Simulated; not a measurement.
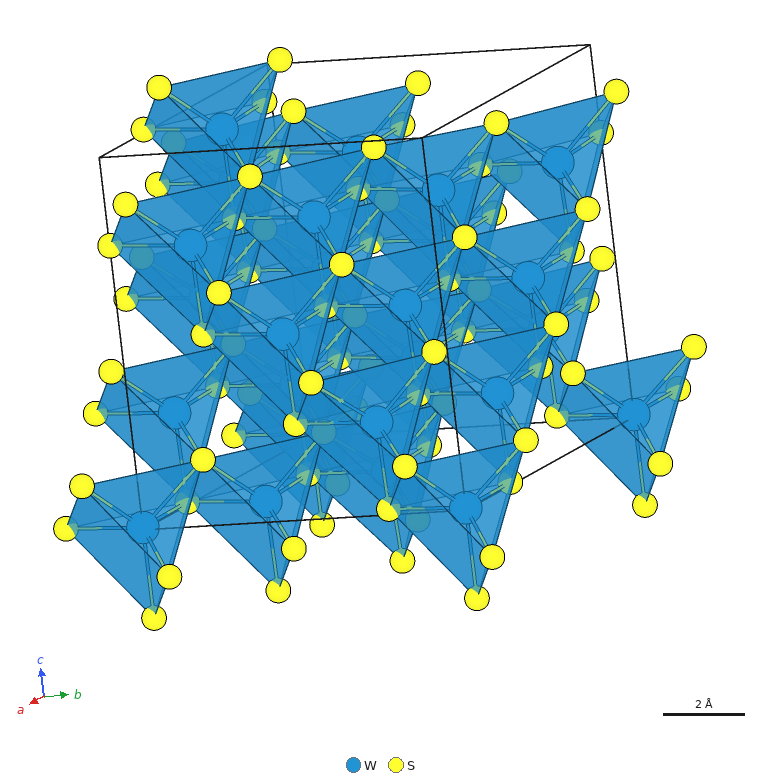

Figure 1. The structure as given in the input (polyhedral view of the cell of the calculation, seen slightly off an axis; polyhedra are completed across the faces of the cell). An atom can appear more than once, as a periodic image.

**W15S32: geometry relaxation (part 1 of 3)**

- system: W15S32 (defect cell, 47 atoms in the cell)
- method: DFT PBE, scalar-relativistic, plane waves, PAW, spin-polarised

The structure derives from a Materials Project entry. It belongs to a series of runs on one base structure; here: W vacancy (site a), charge +0, atoms relaxed at the host's cell, started again with a moment of 2 μB.

**Input file**
```yaml
crystal:
  lattice:
    - [-6.375494846, 3.6808936656, 7.4744429926]
    - [0.0, -7.3617873312, 7.4744429926]
    - [6.375494846, 3.6808936656, 7.4744429926]
  atoms:
    - { symbol: W, position: [0.4989101433, 0.4974099769, 0.0057990302] }
    - { symbol: W, position: [0.7506437791, 0.2506437791, 0.0005072683] }
    - { symbol: W, position: [-0.0025900231, 0.7557990302, 0.2489101433] }
    - { symbol: W, position: [-0.0025900231, -0.0010898567, 0.0057990302] }
    - { symbol: W, position: [0.2557990302, 0.4974099769, 0.2489101433] }
    - { symbol: W, position: [0.5012820148, 0.2493837732, 0.2512820148] }
    - { symbol: W, position: [0.7506437791, 0.7505072683, 0.5006437791] }
    - { symbol: W, position: [0.7493837732, 0.0012820148, 0.2512820148] }
    - { symbol: W, position: [0.0011558871, 0.5011558871, 0.4996759984] }
    - { symbol: W, position: [0.2505072683, 0.2506437791, 0.5006437791] }
    - { symbol: W, position: [0.4989101433, 0.7557990302, 0.7474099769] }
    - { symbol: W, position: [0.5012820148, 0.0012820148, 0.4993837732] }
    - { symbol: W, position: [0.7496759984, 0.5011558871, 0.7511558871] }
    - { symbol: W, position: [0.0011558871, 0.2496759984, 0.7511558871] }
    - { symbol: W, position: [0.2557990302, -0.0010898567, 0.7474099769] }
    - { symbol: S, position: [0.6544247716, 0.1544247716, 0.4044247716] }
    - { symbol: S, position: [0.9016504236, 0.9052691492, 0.4054551942] }
    - { symbol: S, position: [0.1549697471, 0.6549697471, 0.3991981937] }
    - { symbol: S, position: [0.4052691492, 0.1554551942, 0.6516504236] }
    - { symbol: S, position: [0.4052691492, 0.4016504236, 0.4054551942] }
    - { symbol: S, position: [0.6554551942, 0.9052691492, 0.6516504236] }
    - { symbol: S, position: [0.9038716102, 0.6539374269, 0.6538716102] }
    - { symbol: S, position: [0.1549697471, 0.1491981937, 0.9049697471] }
    - { symbol: S, position: [0.1539374269, 0.4038716102, 0.6538716102] }
    - { symbol: S, position: [0.4086328978, 0.9086328978, 0.8966363942], spin: 0.333 }
    - { symbol: S, position: [0.6491981937, 0.6549697471, 0.9049697471] }
    - { symbol: S, position: [0.9016504236, 0.1554551942, 0.1552691492] }
    - { symbol: S, position: [0.9038716102, 0.4038716102, 0.9039374269] }
    - { symbol: S, position: [0.1466363942, 0.9086328978, 0.1586328978], spin: 0.333 }
    - { symbol: S, position: [0.4086328978, 0.6466363942, 0.1586328978], spin: 0.333 }
    - { symbol: S, position: [0.6554551942, 0.4016504236, 0.1552691492] }
    - { symbol: S, position: [0.5135887375, 0.0135887375, 0.2635887375] }
    - { symbol: S, position: [0.7614493935, 0.764970023, 0.2650399276] }
    - { symbol: S, position: [0.0169942914, 0.5169942914, 0.2610912185] }
    - { symbol: S, position: [0.264970023, 0.0150399276, 0.5114493935] }
    - { symbol: S, position: [0.264970023, 0.2614493935, 0.2650399276] }
    - { symbol: S, position: [0.5150399276, 0.764970023, 0.5114493935] }
    - { symbol: S, position: [0.7641313163, 0.5141020849, 0.5141313163] }
    - { symbol: S, position: [0.0169942914, 0.0110912185, 0.7669942914] }
    - { symbol: S, position: [0.0141020849, 0.2641313163, 0.5141313163] }
    - { symbol: S, position: [0.2670778508, 0.7670778508, 0.7565513733], spin: 0.333 }
    - { symbol: S, position: [0.5110912185, 0.5169942914, 0.7669942914] }
    - { symbol: S, position: [0.7614493935, 0.0150399276, 0.014970023] }
    - { symbol: S, position: [0.7641313163, 0.2641313163, 0.7641020849] }
    - { symbol: S, position: [0.0065513733, 0.7670778508, 0.0170778508], spin: 0.333 }
    - { symbol: S, position: [0.2670778508, 0.5065513733, 0.0170778508], spin: 0.333 }
    - { symbol: S, position: [0.5150399276, 0.2614493935, 0.014970023] }
  host:
    lattice:
      - [1.5938737115, 0.9202234164, 7.4744429926]
      - [-1.5938737115, 0.9202234164, 7.4744429926]
      - [0.0, -1.8404468328, 7.4744429926]
    atoms:
      - { symbol: W, position: [0.0006774473, 0.0006774473, 0.0006774473] }
      - { symbol: S, position: [0.4040743331, 0.4040743331, 0.4040743331] }
      - { symbol: S, position: [0.2639482196, 0.2639482196, 0.2639482196] }
basis:
  ecutwfc: 420
  xc_grid: 2
kpoints:
  mp_grid: { grid: [1, 1, 1], shift: [0.0, 0.0, 0.0] }
hamiltonian:
  xc: pbe
scf:
  occupations: { method: gaussian, width: 0.01 }
output:
  forces: true
  stress: false
  eigenvalues: true
  populations: true
  charged_corrections:
    defect_position: [0.25067745, 0.75067745, 0.00067745]
    epsilon: [[11.5894, 0.0, 0.0], [0.0, 11.5894, 0.0], [0.0, 0.0, 3.2073]]
magnetization:
  spin_polarized: true
relax:
  adjacent_minimum: "off"
  f_tol: 0.025
  max_steps: 45
```

Launched with:
```bash
dft run input.yaml --threads 4 --pin off --max-ram 10240MiB --backend cpu --events-out ev --progress --plain --runs-dir out
```

**Output**
```
Engine: dft, aarch64-unknown-linux-gnu
Pseudopotentials: kind: paw
Pseudopotential: W, paw, valence charge 14, recommended cutoff 420 eV (normal), W.paw
Pseudopotential: S, paw, valence charge 6, recommended cutoff 420 eV (normal), S.paw
Functional definition: PBE
  parameter kappa = 0.804
  parameter beta = 0.06672455060314922
  exchange = pbe_x(kappa = kappa, mu = beta*pi^2/3)
  correlation = pbe_c(beta = beta)
Crystal: 47 atoms, lattice volume = 1052.440 Å³
Basis set: ecut = 420 eV, 20557 PW (Γ), exchange–correlation on 144×144×144 points (8 copies of the dense FFT grid, shifted against one another)
Bands: 249, of which v1, the nominal top of the filled ones, is band 201 counted from 1 (200 counted from 0)
Symmetry: 6 space group operations
Space group: R3m (ITA 160), of the structure as read, at distance tolerance 1.0e-4 Å
Magnetic group: BNS 160.65 (UNI 1295), of the structure as read, at distance tolerance 1.0e-4 Å
k-points: 1
Non-local potential: W, projectors of the file, l = 0: 3, l = 1: 2, l = 2: 2, l = 3: 1
Non-local potential: S, projectors of the file, l = 0: 2, l = 1: 2, l = 2: 2
PAW form: soft (Blöchl's): semilocal exchange-correlation on the pseudo side does not see the compensation charge
PAW one-centre angular grid: W, 590 points (default); XC on 64 Gauss nodes
PAW one-centre angular grid: S, 110 points (default); XC on 64 Gauss nodes
Initial density: superposition of atomic densities (chi_scale 0.1, normalization cell)
Starting moments: Σ|m| = 1.998 μB on 6 of 47 sites
Initial wavefunctions: pseudopotential atomic-orbital guess
Functional: x = pbe(κ = 0.804, μ = 0.2195149727645171), c = pbe(β = 0.06672455060314922)
SCF iter   1: F=—  HF=-184674.431011 eV  |F-HF|=—  |Δ(HF+E_count)|=         —  Δρ=2.15e-2 (↑2.12e-2 ↓2.15e-2)  dr2=2.15e1  dr2_m=5.98e-2  M=0.299 μB ∫|m|=0.789 μB  β_m=0.30  ethr=3.10e-3  ⟨swp⟩=7.0  Hψ=2069  notcnv=0  defer=37
Mixer restart at iter 1: flushing history
preconditioner: auto → Resta (q_TF=auto, 2.324 Å⁻¹)  ε∞=6.1  [insulator: Δε(μ)=0.020 eV  Ē_g=8.494 eV  σ=0.010 eV  W_gap=0.85  n_scr=214 (ndim 8)  ℏωp=19.2 eV  f_vac=0.165  D(μ)=79.94/eV (n_scr^D=902)  ε∞_Penn≈6.1]
spin=Collinear: Resta preconditioning applied to the charge; magnetization (m = ρ↑ − ρ↓) channel mixes plain (no charge-response kernel on spin).
SCF iter   2: F=—  HF=-184672.678187 eV  |F-HF|=—  |Δ(HF+E_count)|=    1.75e0  Δρ=1.45e-2 (↑1.38e-2 ↓1.45e-2)  dr2=9.35e0  dr2_m=4.50e-2  M=0.000 μB ∫|m|=0.659 μB  β_m=0.53  ethr=3.10e-3  ⟨swp⟩=2.5  Hψ=713  notcnv=0  defer=82
SCF iter   3: F=—  HF=-184672.297293 eV  |F-HF|=—  |Δ(HF+E_count)|=   3.81e-1  Δρ=4.51e-3 (↑4.17e-3 ↓4.51e-3)  dr2=8.93e-1  dr2_m=4.64e-3  M=0.000 μB ∫|m|=0.301 μB  β_m=0.64  ethr=2.33e-3  ⟨swp⟩=2.0  Hψ=735  notcnv=0  defer=82
SCF iter   4: F=—  HF=-184672.276968 eV  |F-HF|=—  |Δ(HF+E_count)|=   2.03e-2  Δρ=1.24e-3 (↑1.16e-3 ↓1.24e-3)  dr2=1.17e-1  dr2_m=4.97e-4  M=0.000 μB ∫|m|=0.165 μB  β_m=0.81  ethr=2.22e-4  ⟨swp⟩=3.0  Hψ=779  notcnv=0  defer=88
SCF iter   5: F=—  HF=-184672.297953 eV  |F-HF|=—  |Δ(HF+E_count)|=         —  Δρ=8.84e-4 (↑8.84e-4 ↓8.40e-4)  dr2=9.23e-2  dr2_m=9.42e-5  M=0.000 μB ∫|m|=0.076 μB  β_m=0.81  ethr=2.92e-5  ⟨swp⟩=2.5  Hψ=737  notcnv=0  defer=88
SCF iter   6: F=—  HF=-184672.314286 eV  |F-HF|=—  |Δ(HF+E_count)|=   1.63e-2  Δρ=9.44e-4 (↑9.44e-4 ↓9.41e-4)  dr2=1.10e-1  dr2_m=1.87e-5  M=0.000 μB ∫|m|=0.045 μB  β_m=0.62  ethr=2.30e-5  ⟨swp⟩=2.0  Hψ=806  notcnv=0  defer=88
SCF iter   7: F=—  HF=-184672.301712 eV  |F-HF|=—  |Δ(HF+E_count)|=   1.26e-2  Δρ=2.68e-4 (↑2.68e-4 ↓2.62e-4)  dr2=8.34e-3  dr2_m=1.64e-5  M=0.000 μB ∫|m|=0.040 μB  β_m=0.81  ethr=2.30e-5  ⟨swp⟩=2.0  Hψ=630  notcnv=0  defer=88
SCF iter   8: F=—  HF=-184672.302702 eV  |F-HF|=—  |Δ(HF+E_count)|=   9.90e-4  Δρ=7.48e-5 (↑7.06e-5 ↓7.48e-5)  dr2=6.69e-4  dr2_m=3.70e-6  M=0.000 μB ∫|m|=0.019 μB  β_m=0.90  ethr=2.07e-6  ⟨swp⟩=2.0  Hψ=718  notcnv=0  defer=88
SCF iter   9: F=—  HF=-184672.302987 eV  |F-HF|=—  |Δ(HF+E_count)|=   2.85e-4  Δρ=6.25e-5 (↑6.14e-5 ↓6.25e-5)  dr2=5.77e-4  dr2_m=1.09e-6  M=0.000 μB ∫|m|=0.011 μB  β_m=0.71  ethr=1.66e-7  ⟨swp⟩=2.0  Hψ=716  notcnv=0  defer=88
SCF iter  10: F=—  HF=-184672.302951 eV  |F-HF|=—  |Δ(HF+E_count)|=   3.59e-5  Δρ=1.63e-5 (↑1.45e-5 ↓1.63e-5)  dr2=1.10e-5  dr2_m=6.42e-7  M=0.000 μB ∫|m|=0.008 μB  β_m=0.85  ethr=1.44e-7  ⟨swp⟩=2.0  Hψ=688  notcnv=0  defer=88
SCF iter  11: F=—  HF=-184672.302968 eV  |F-HF|=—  |Δ(HF+E_count)|=   1.71e-5  Δρ=8.33e-6 (↑8.33e-6 ↓6.04e-6)  dr2=2.32e-6  dr2_m=2.29e-7  M=0.000 μB ∫|m|=0.005 μB  β_m=0.87  ethr=2.74e-9  ⟨swp⟩=2.5  Hψ=782  notcnv=0  defer=88
SCF iter  12: F=-184672.302968 eV  HF=-184672.302970 eV  |F-HF|=1.18e-6  |Δ(HF+E_count)|=   1.34e-6  Δρ=4.68e-6 (↑4.68e-6 ↓4.14e-6)  dr2=1.68e-6  dr2_m=4.03e-8  M=0.000 μB ∫|m|=0.004 μB  ethr=5.77e-10  ⟨swp⟩=10.0  Hψ=2108  notcnv=0
WARN: the starting moments were not kept: the SCF closed with an absolute magnetisation of 3.5e-3 μB, where they sum to 1.998 μB in size (6 sites). That is at most 0.1 of that sum. Measured as dr2_m measures the in/out step, that magnetisation stands 5.5e-7 eV from none, at or under the dr2_threshold of 1.6e-5 eV: it is no larger than a step whose dr2_m would equal this threshold. The system may hold no moment; this SCF shows only that its start led to no more than that. To try another start: raise the starting moments (crystal.atoms[].spin, magnetization.per_species, magnetization.initial_magnetization, or on a non-collinear deck that types none of these the spinor_matrix: blocks that start its atoms; where the total moment is fixed, keep their sum and leave initial_magnetization as it is; typed ones take the place of any that the run laid by itself, positive ones on a crystal's lanthanoids without a Hubbard term where scf.initial_density.shell_occupations: [] is typed) or, if the notice of its spin-set hold's release reads "site moments contracting" or "site moments show no strong build", lengthen the hold (scf.mixing.spin_hold: { on: { confirm: 4 } }). Each may lead to a state that holds a moment. A second SCF, from the converged charge density, with the starting moments and any scf.initial_density.shell_occupations laid on it anew, would have followed, and was not run: the deck does not ask for one (magnetization.retry_lost_moments is false, the default). To let it run, set magnetization.retry_lost_moments: true and run the deck again, where that key's refused combinations let it; where memory then withholds it, that run's warning says so.
SCF 1 converged in 12 iterations: F = -184672.302968 eV  dr2 = 1.68e-6
  greatest PAW one-centre occupation: 1.000 electrons in one spin orbital (limit 2), on the W atom at site 14 (counted from 0), in its partial waves of l = 0
relax step   1: F+E_penalty+E_count = -184672.30296837 eV  Δ(F+E_penalty+E_count) = +0.000e0 eV  max|allowed force component| = 1.655e-2 eV/Å  Δτ_max = 0.0000 Å  (12 SCF iters, dr2 threshold 1.56e-5 eV, accepted)
Initial density: handed on by an earlier stage of this run
Starting moments: Σ|m| = 1.998 μB on 6 of 47 sites; this step starts from the density that it was given
Initial wavefunctions: those handed on with the density
iter 1 solved again at ethr=3.84e-10 eV; its pass at ethr=3.10e-3 eV (dr2=1.55e-6 eV) is discarded
SCF iter   1: F=—  HF=-184672.302970 eV  |F-HF|=—  |Δ(HF+E_count)|=         —  Δρ=5.29e-6 (↑5.29e-6 ↓4.64e-6)  dr2=1.55e-6  dr2_m=9.93e-8  M=0.000 μB ∫|m|=0.003 μB  β_m=0.65  ethr=3.84e-10  ⟨swp⟩=1.0  Hψ=1164  notcnv=0
preconditioner: auto → Resta (q_TF=auto, 2.324 Å⁻¹)  ε∞=6.6  [insulator: Δε(μ)=0.389 eV  Ē_g=8.151 eV  σ=0.010 eV  W_gap=1.00  n_scr=214 (ndim 8)  ℏωp=19.2 eV  f_vac=0.186  D(μ)=0.00/eV (n_scr^D=0)  ε∞_Penn≈6.6]
spin=Collinear: Resta preconditioning applied to the charge; magnetization (m = ρ↑ − ρ↓) channel mixes plain (no charge-response kernel on spin).
SCF iter   2: F=—  HF=-184672.302970 eV  |F-HF|=—  |Δ(HF+E_count)|=   3.38e-8  Δρ=3.39e-6 (↑3.39e-6 ↓3.30e-6)  dr2=6.36e-7  dr2_m=6.07e-8  M=0.000 μB ∫|m|=0.002 μB  β_m=0.40  ethr=3.84e-10  ⟨swp⟩=2.0  Hψ=722  notcnv=0
iter 3 did not close the SCF: its close was put off for a magnetic moment that had not settled (scf_convergence_deferred on its scf_iter line)
SCF iter   3: F=-184672.302970 eV  HF=-184672.302970 eV  |F-HF|=7.22e-8  |Δ(HF+E_count)|=   7.61e-8  Δρ=2.08e-6 (↑1.37e-6 ↓2.08e-6)  dr2=6.93e-8  dr2_m=2.15e-8  M=0.000 μB ∫|m|=0.003 μB  β_m=0.70  ethr=2.49e-11  ⟨swp⟩=3.0  Hψ=1684  notcnv=0
iter 4 did not close the SCF: its close was put off for a magnetic moment that had not settled (scf_convergence_deferred on its scf_iter line)
SCF iter   4: F=-184672.302970 eV  HF=-184672.302970 eV  |F-HF|=1.78e-8  |Δ(HF+E_count)|=   1.46e-7  Δρ=1.39e-6 (↑7.44e-7 ↓1.39e-6)  dr2=5.03e-8  dr2_m=8.11e-9  M=0.000 μB ∫|m|=0.002 μB  β_m=0.85  ethr=1.72e-11  ⟨swp⟩=2.0  Hψ=1570  notcnv=0
iter 5 did not close the SCF: its close was put off for a magnetic moment that had not settled (scf_convergence_deferred on its scf_iter line)
SCF iter   5: F=-184672.302970 eV  HF=-184672.302970 eV  |F-HF|=2.42e-8  |Δ(HF+E_count)|=   5.22e-8  Δρ=7.79e-7 (↑7.79e-7 ↓3.71e-7)  dr2=2.91e-8  dr2_m=8.83e-10  M=0.000 μB ∫|m|=0.001 μB  β_m=0.89  ethr=1.25e-11  ⟨swp⟩=2.0  Hψ=1586  notcnv=0
SCF iter   6: F=-184672.302970 eV  HF=-184672.302970 eV  |F-HF|=2.37e-8  |Δ(HF+E_count)|=   3.64e-9  Δρ=6.05e-7 (↑6.05e-7 ↓3.55e-7)  dr2=2.76e-8  dr2_m=1.74e-10  M=0.000 μB ∫|m|=0.000 μB  ethr=7.23e-12  ⟨swp⟩=1.0  Hψ=1254  notcnv=0
the starting moments were not kept: the SCF closed with an absolute magnetisation of 2.3e-4 μB, where they sum to 1.998 μB in size (6 sites). That is at most 0.1 of that sum. Measured as dr2_m measures the in/out step, that magnetisation stands 2.4e-9 eV from none, at or under the dr2_threshold of 1.0e-7 eV: it is no larger than a step whose dr2_m would equal this threshold.
SCF 2 converged in 6 iterations: F = -184672.302970 eV  dr2 = 2.76e-8
relax step   2: F+E_penalty+E_count = -184672.30296977 eV  Δ(F+E_penalty+E_count) = -1.400e-6 eV  max|allowed force component| = 1.647e-2 eV/Å  Δτ_max = 0.0000 Å  (6 SCF iters, accepted)
```

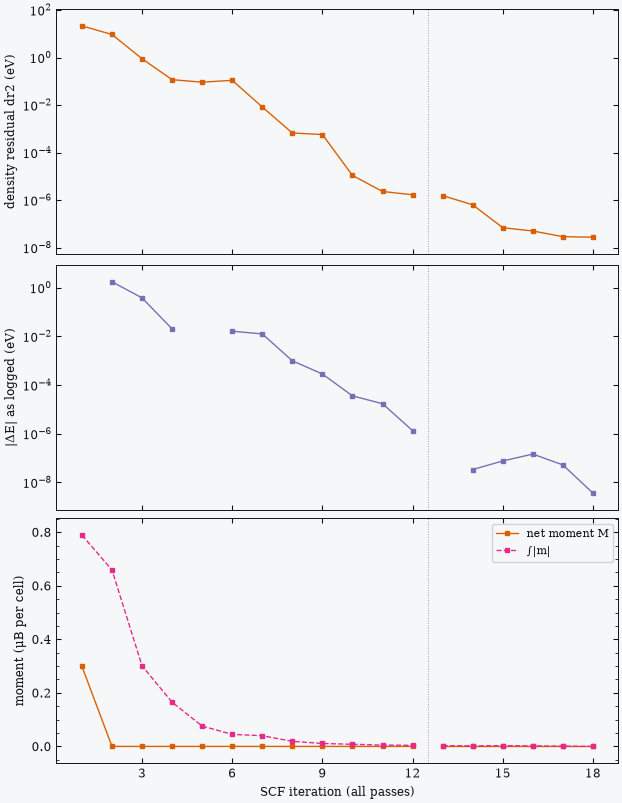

Figure 2. Convergence of the self-consistent field: density residual dr2, size of the energy change and magnetic moment against the SCF iteration. The dotted lines part the SCF passes of the relaxation: geometry steps, rejected trials and re-solves on a re-selected basis. The passes take 12 and 6 iterations. The net moment goes from 0.3 to 0.0 μB per cell, and ∫|m| falls to zero.

Time and hardware: a run of the PBE relaxation behind this (47 atoms in its input) took 65 s on 4 threads of Arm Neoverse N1, with a peak memory of 1.7 GiB. The machine was shared, and the program was a development build.
